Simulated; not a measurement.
# CH3Cl3SZr: a few steps of dynamics

Aim: follow CH3Cl3SZr for 30 steps with a Nosé-Hoover thermostat (1000 K) and see how far bonds stretch and how energy moves between motion and potential.

The runs use an electronic-structure code, Gaussian basis; r2SCAN/def2-SVP.

## (1) The relaxed structure

The structure was relaxed beforehand with PBE0-D4 in a triple-zeta def2 set. Zr takes the def2 core potential; no spin-orbit term is included.

SMILES `C[S][Zr]([Cl])([Cl])[Cl]`, 9 atoms, charge 0, spin multiplicity 1.

Atoms are counted from 1 here; the program's logs count them from 0.

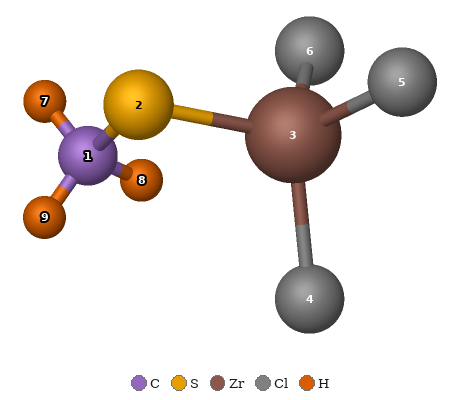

The structure; carbon purple, sulfur amber, zirconium brown, chlorine grey, hydrogen orange; atoms are numbered from 1 in the order of the file.

## (2) Dynamics

in.yaml reads:

```yaml
crystal:
  periodic: [false, false, false]
  atoms:
    - {symbol: C, position_ang: [-0.068189, -1.250968, 0.911929]}
    - {symbol: S, position_ang: [1.400380, -0.822099, -0.084833]}
    - {symbol: Zr, position_ang: [0.214316, 1.088619, -0.866977]}
    - {symbol: Cl, position_ang: [-1.724464, 0.384787, -1.964577]}
    - {symbol: Cl, position_ang: [1.641808, 2.196562, -2.320300]}
    - {symbol: Cl, position_ang: [-0.342319, 2.437604, 0.957592]}
    - {symbol: H, position_ang: [0.213909, -1.262647, 1.963187]}
    - {symbol: H, position_ang: [-0.903983, -0.544407, 0.807381]}
    - {symbol: H, position_ang: [-0.431468, -2.227452, 0.596589]}
basis:
  gaussian: {orbitals: def2-SVP}
hamiltonian: {xc: {name: r2SCAN}}
md: {timestep: 2 fs, n_steps: 30, ensemble: nvt_nose_hoover, temperature: 1000, initial_velocities: maxwell_boltzmann, seed: 262}
```

On the command line:

```sh
dft run in.yaml --threads 4 --pin off --events-out ev --progress --plain --max-ram 11315MiB
```

Log:

```text
Functional definition: r2SCAN
  name "r2SCAN"
  cite "Furness, Kaplan, Ning, Perdew & Sun, J. Phys. Chem. Lett. 11, 8208 (2020) doi:10.1021/acs.jpclett.0c02405"
  cite "Furness, Kaplan, Ning, Perdew & Sun, J. Phys. Chem. Lett. 11, 9248 (2020) doi:10.1021/acs.jpclett.0c03077"
  parent r2scan
  parameter k0 = 0.174
  parameter k1 = 0.065
  parameter a1 = 4.9479
  exchange = r2scan_x(k0 = k0, k1 = k1, a1 = a1)
  correlation = r2scan_c
1400 factors; their error is unknown
mean field evaluation 1: about -50755.1407 eV, gradient 4.0e1 eV
mean field evaluation 2: about -50750.3070 eV, gradient 5.6e1 eV
mean field evaluation 4: about -50758.8618 eV, gradient 8.3e0 eV
mean field evaluation 8: about -50759.0492 eV, gradient 1.6e-1 eV
mean field evaluation 16: about -50758.9800 eV, gradient 6.1e-4 eV
mean field -50758.98002152 eV, -1865.3581101186 hartree, gradient 2.0e-5 eV, S^2 0.000000; 0 other end points of the search recorded, 0 dependent functions left out
the calculation of the forces begins
reference -50758.98005282 eV, -1865.3581112689 hartree; 44, 44 occupied and 88, 88 virtual orbitals, 1400 factors
md step     0: t =     0.00 fs  T =  1000.0 K  F+E_penalty+E_count = -50758.98002152 eV  E_kin = 0.904820 eV  conserved = -50758.07520153 eV  (32 SCF iters)
these checks for a lower state are left out or cut short: starts, cluster_reference, orbital_swaps, neighbouring_geometries, increment
1400 factors; their error is unknown
mean field -50758.58631243 eV, -1865.3436415762 hartree, gradient 2.2e-5 eV, S^2 0.000000; 0 other end points of the search recorded, 0 dependent functions left out
the calculation of the forces begins
reference -50758.58634368 eV, -1865.3436427246 hartree; 44, 44 occupied and 88, 88 virtual orbitals, 1400 factors
md step     1: t =     2.00 fs  T =   693.7 K  F+E_penalty+E_count = -50758.58631243 eV  E_kin = 0.627681 eV  conserved = -50757.95865070 eV  (33 SCF iters)
these checks for a lower state are left out or cut short: starts, cluster_reference, orbital_swaps, neighbouring_geometries, increment
1400 factors; their error is unknown
mean field evaluation 32: about -50758.3233 eV, gradient 6.9e-4 eV
mean field -50758.32330422 eV, -1865.3339762029 hartree, gradient 1.5e-5 eV, S^2 0.000000; 0 other end points of the search recorded, 0 dependent functions left out
the calculation of the forces begins
reference -50758.32333544 eV, -1865.3339773503 hartree; 44, 44 occupied and 88, 88 virtual orbitals, 1400 factors
md step     2: t =     4.00 fs  T =   420.1 K  F+E_penalty+E_count = -50758.32330422 eV  E_kin = 0.380157 eV  conserved = -50757.94329239 eV  (33 SCF iters)
[... from here on, the SCF cycles and remarks between the steps are left out ...]
md step     3: t =     6.00 fs  T =   601.8 K  F+E_penalty+E_count = -50758.53606139 eV  E_kin = 0.544539 eV  conserved = -50757.99199595 eV  (33 SCF iters)
md step     4: t =     8.00 fs  T =   402.6 K  F+E_penalty+E_count = -50758.36093449 eV  E_kin = 0.364286 eV  conserved = -50757.99758887 eV  (32 SCF iters)
md step     5: t =    10.00 fs  T =   535.1 K  F+E_penalty+E_count = -50758.57697954 eV  E_kin = 0.484175 eV  conserved = -50758.09438638 eV  (34 SCF iters)
md step     6: t =    12.00 fs  T =   640.8 K  F+E_penalty+E_count = -50758.60995885 eV  E_kin = 0.579799 eV  conserved = -50758.03274204 eV  (33 SCF iters)
md step     7: t =    14.00 fs  T =   406.2 K  F+E_penalty+E_count = -50758.36082424 eV  E_kin = 0.367524 eV  conserved = -50757.99691459 eV  (32 SCF iters)
md step     8: t =    16.00 fs  T =   552.6 K  F+E_penalty+E_count = -50758.50642036 eV  E_kin = 0.500016 eV  conserved = -50758.01117199 eV  (32 SCF iters)
md step     9: t =    18.00 fs  T =   650.5 K  F+E_penalty+E_count = -50758.68971452 eV  E_kin = 0.588572 eV  conserved = -50758.10755522 eV  (32 SCF iters)
md step    10: t =    20.00 fs  T =   525.3 K  F+E_penalty+E_count = -50758.36281107 eV  E_kin = 0.475278 eV  conserved = -50757.89571149 eV  (34 SCF iters)
md step    11: t =    22.00 fs  T =   844.1 K  F+E_penalty+E_count = -50758.69683682 eV  E_kin = 0.763735 eV  conserved = -50757.94356669 eV  (32 SCF iters)
md step    12: t =    24.00 fs  T =   515.2 K  F+E_penalty+E_count = -50758.34036832 eV  E_kin = 0.466122 eV  conserved = -50757.88708926 eV  (33 SCF iters)
md step    13: t =    26.00 fs  T =   507.0 K  F+E_penalty+E_count = -50758.32665517 eV  E_kin = 0.458715 eV  conserved = -50757.88275114 eV  (34 SCF iters)
md step    14: t =    28.00 fs  T =   662.9 K  F+E_penalty+E_count = -50758.58684302 eV  E_kin = 0.599774 eV  conserved = -50758.00434988 eV  (34 SCF iters)
md step    15: t =    30.00 fs  T =   314.4 K  F+E_penalty+E_count = -50757.93228905 eV  E_kin = 0.284495 eV  conserved = -50757.66727055 eV  (35 SCF iters)
md step    16: t =    32.00 fs  T =   789.1 K  F+E_penalty+E_count = -50758.47149350 eV  E_kin = 0.713985 eV  conserved = -50757.77974827 eV  (32 SCF iters)
md step    17: t =    34.00 fs  T =   537.5 K  F+E_penalty+E_count = -50758.18927853 eV  E_kin = 0.486370 eV  conserved = -50757.72860400 eV  (33 SCF iters)
md step    18: t =    36.00 fs  T =   531.2 K  F+E_penalty+E_count = -50758.15761330 eV  E_kin = 0.480598 eV  conserved = -50757.70568401 eV  (34 SCF iters)
md step    19: t =    38.00 fs  T =   923.2 K  F+E_penalty+E_count = -50758.62133605 eV  E_kin = 0.835290 eV  conserved = -50757.81901836 eV  (31 SCF iters)
md step    20: t =    40.00 fs  T =   454.1 K  F+E_penalty+E_count = -50757.95138151 eV  E_kin = 0.410894 eV  conserved = -50757.57763176 eV  (34 SCF iters)
md step    21: t =    42.00 fs  T =   691.8 K  F+E_penalty+E_count = -50758.41213484 eV  E_kin = 0.625917 eV  conserved = -50757.82706647 eV  (32 SCF iters)
md step    22: t =    44.00 fs  T =   476.1 K  F+E_penalty+E_count = -50758.13446962 eV  E_kin = 0.430786 eV  conserved = -50757.74847151 eV  (33 SCF iters)
md step    23: t =    46.00 fs  T =   510.2 K  F+E_penalty+E_count = -50758.15732587 eV  E_kin = 0.461639 eV  conserved = -50757.74401026 eV  (32 SCF iters)
md step    24: t =    48.00 fs  T =   890.9 K  F+E_penalty+E_count = -50758.57126978 eV  E_kin = 0.806080 eV  conserved = -50757.81880569 eV  (33 SCF iters)
md step    25: t =    50.00 fs  T =   632.6 K  F+E_penalty+E_count = -50758.21626790 eV  E_kin = 0.572364 eV  conserved = -50757.70340577 eV  (34 SCF iters)
md step    26: t =    52.00 fs  T =   709.9 K  F+E_penalty+E_count = -50758.44034558 eV  E_kin = 0.642291 eV  conserved = -50757.86294696 eV  (32 SCF iters)
md step    27: t =    54.00 fs  T =   551.9 K  F+E_penalty+E_count = -50758.29218224 eV  E_kin = 0.499411 eV  conserved = -50757.86290686 eV  (33 SCF iters)
md step    28: t =    56.00 fs  T =   297.6 K  F+E_penalty+E_count = -50757.99450098 eV  E_kin = 0.269310 eV  conserved = -50757.79901544 eV  (33 SCF iters)
md step    29: t =    58.00 fs  T =   620.4 K  F+E_penalty+E_count = -50758.34107388 eV  E_kin = 0.561375 eV  conserved = -50757.85777847 eV  (34 SCF iters)
these checks for a lower state are left out or cut short: starts, cluster_reference, orbital_swaps, neighbouring_geometries, increment
1400 factors; their error is unknown
mean field -50758.36912757 eV, -1865.3356601800 hartree, gradient 1.1e-5 eV, S^2 0.000000; 0 other end points of the search recorded, 0 dependent functions left out
the calculation of the forces begins
reference -50758.36915907 eV, -1865.3356613375 hartree; 44, 44 occupied and 88, 88 virtual orbitals, 1400 factors
1400 factors; their error is unknown
mean field evaluation 256: about -50757.2550 eV, gradient 1.9e1 eV
mean field -50758.36912757 eV, -1865.3356601800 hartree, gradient 1.1e-5 eV, S^2 0.000000; 1 other end points of the search recorded, 0 dependent functions left out
the calculation of the forces begins
reference -50758.36915907 eV, -1865.3356613375 hartree; 44, 44 occupied and 88, 88 virtual orbitals, 1400 factors
md step    30: t =    60.00 fs  T =   609.5 K  F+E_penalty+E_count = -50758.36912757 eV  E_kin = 0.551508 eV  conserved = -50757.90161059 eV  (32 SCF iters)
Total energy: -50758.36915907 eV, -1865.3356613375 hartree
Atom 0 at    -0.079572    -1.242547     0.540455 Å, force    -3.026244     1.402440    -1.745253 eV/Å
Atom 1 at     1.463947    -0.828921    -0.119268 Å, force     1.642644     1.574896    -1.492293 eV/Å
Atom 2 at     0.136878     1.115545    -0.795488 Å, force     0.299391    -0.930452     0.563397 eV/Å
Atom 3 at    -1.646546     0.252556    -2.062718 Å, force    -0.173072     0.134164    -0.005178 eV/Å
Atom 4 at     1.580669     2.084429    -2.268672 Å, force     0.534415     0.479416    -0.558827 eV/Å
Atom 5 at    -0.209531     2.613876     1.010683 Å, force    -0.126250    -0.164481    -0.111455 eV/Å
Atom 6 at     0.131759    -1.528596     1.485870 Å, force     0.250159    -1.121798     3.847237 eV/Å
Atom 7 at    -0.869910    -0.341822     0.704108 Å, force     1.109916    -1.641519    -0.445763 eV/Å
Atom 8 at    -0.521632    -2.089440    -0.002121 Å, force    -0.510958     0.267334    -0.051865 eV/Å
Dipole moment:    -0.208281    -0.344612     0.282884 e Å
```

Wall time 67 s (4 threads of Intel Xeon 6975P-C, shared host).

## (3) Frames and traces

One row in 2; energies are counted from the first frame:

```
time (fs)  T (K)  potential (meV)  conserved (meV)  C1–H7 (Å)
      0.0   1000              0.0             0.00      1.089
      4.0    420            656.7           131.91      1.295
      8.0    403            619.1            77.61      0.987
     12.0    641            370.1            42.46      1.200
     16.0    553            473.6            64.03      1.223
     20.0    525            617.2           179.49      0.963
     24.0    515            639.7           188.11      1.292
     28.0    663            393.2            70.85      1.084
     32.0    789            508.5           295.45      1.164
     36.0    531            822.4           369.52      1.309
     40.0    454           1028.6           497.57      0.931
     44.0    476            845.6           326.73      1.284
     48.0    891            408.8           256.40      1.147
     52.0    710            539.7           212.25      1.084
     56.0    298            985.5           276.19      1.269
     60.0    610            610.9           173.59      1.010
```

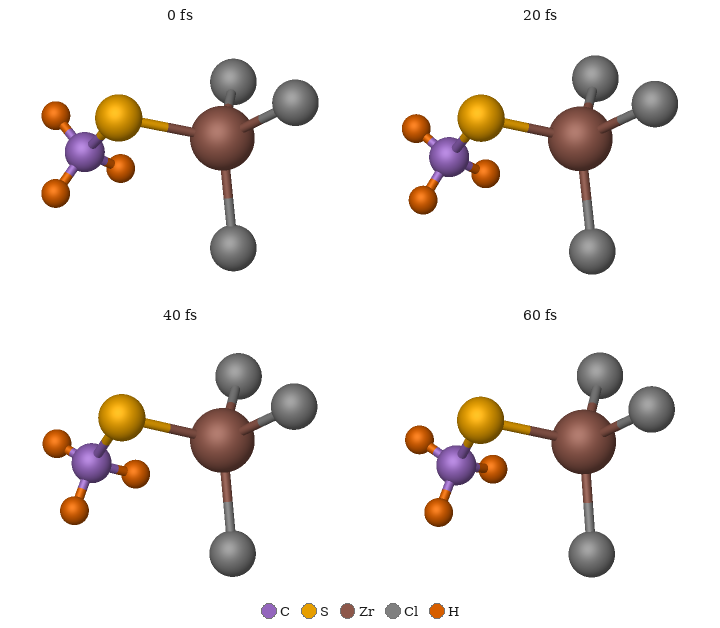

Four frames; sticks are those of the first frame.

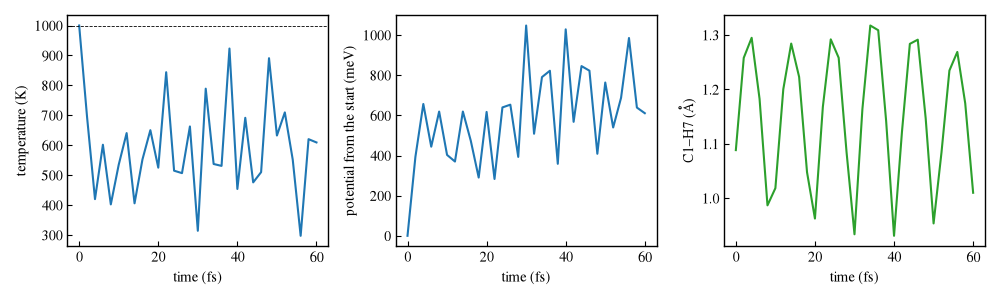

Temperature (the set value dashed), potential energy and the bond that swings most.

Positions (Å) and forces (eV/Å) at 60.0 fs:

```xyz
9

C    -0.080   -1.243    0.540   -3.026    1.402   -1.745
S     1.464   -0.829   -0.119    1.643    1.575   -1.492
Zr    0.137    1.116   -0.795    0.299   -0.930    0.563
Cl   -1.647    0.253   -2.063   -0.173    0.134   -0.005
Cl    1.581    2.084   -2.269    0.534    0.479   -0.559
Cl   -0.210    2.614    1.011   -0.126   -0.164   -0.111
H     0.132   -1.529    1.486    0.250   -1.122    3.847
H    -0.870   -0.342    0.704    1.110   -1.642   -0.446
H    -0.522   -2.089   -0.002   -0.511    0.267   -0.052
```

## (4) Summary of results

| quantity | value |
| --- | --- |
| length | 30 steps of 2.0 fs |
| temperature, first and last frame | 1000, 610 K |
| temperature, second half | mean 596 K, from 298 to 923 K |
| swing of the potential | 1048 meV |
| largest change of the conserved energy | 497.57 meV |
| range of C1–H7 | 0.931 to 1.318 Å |

In words: The temperature starts at 1000 K and ranges from 298 to 1000 K; in so small a system it swings widely. The conserved energy moves by 497.57 meV, 47.5 % of the potential's swing: the step is long for the fastest motion. C1–H7 swings most, by 0.39 Å; no bond breaks. A run of 60 fs gives no averages.
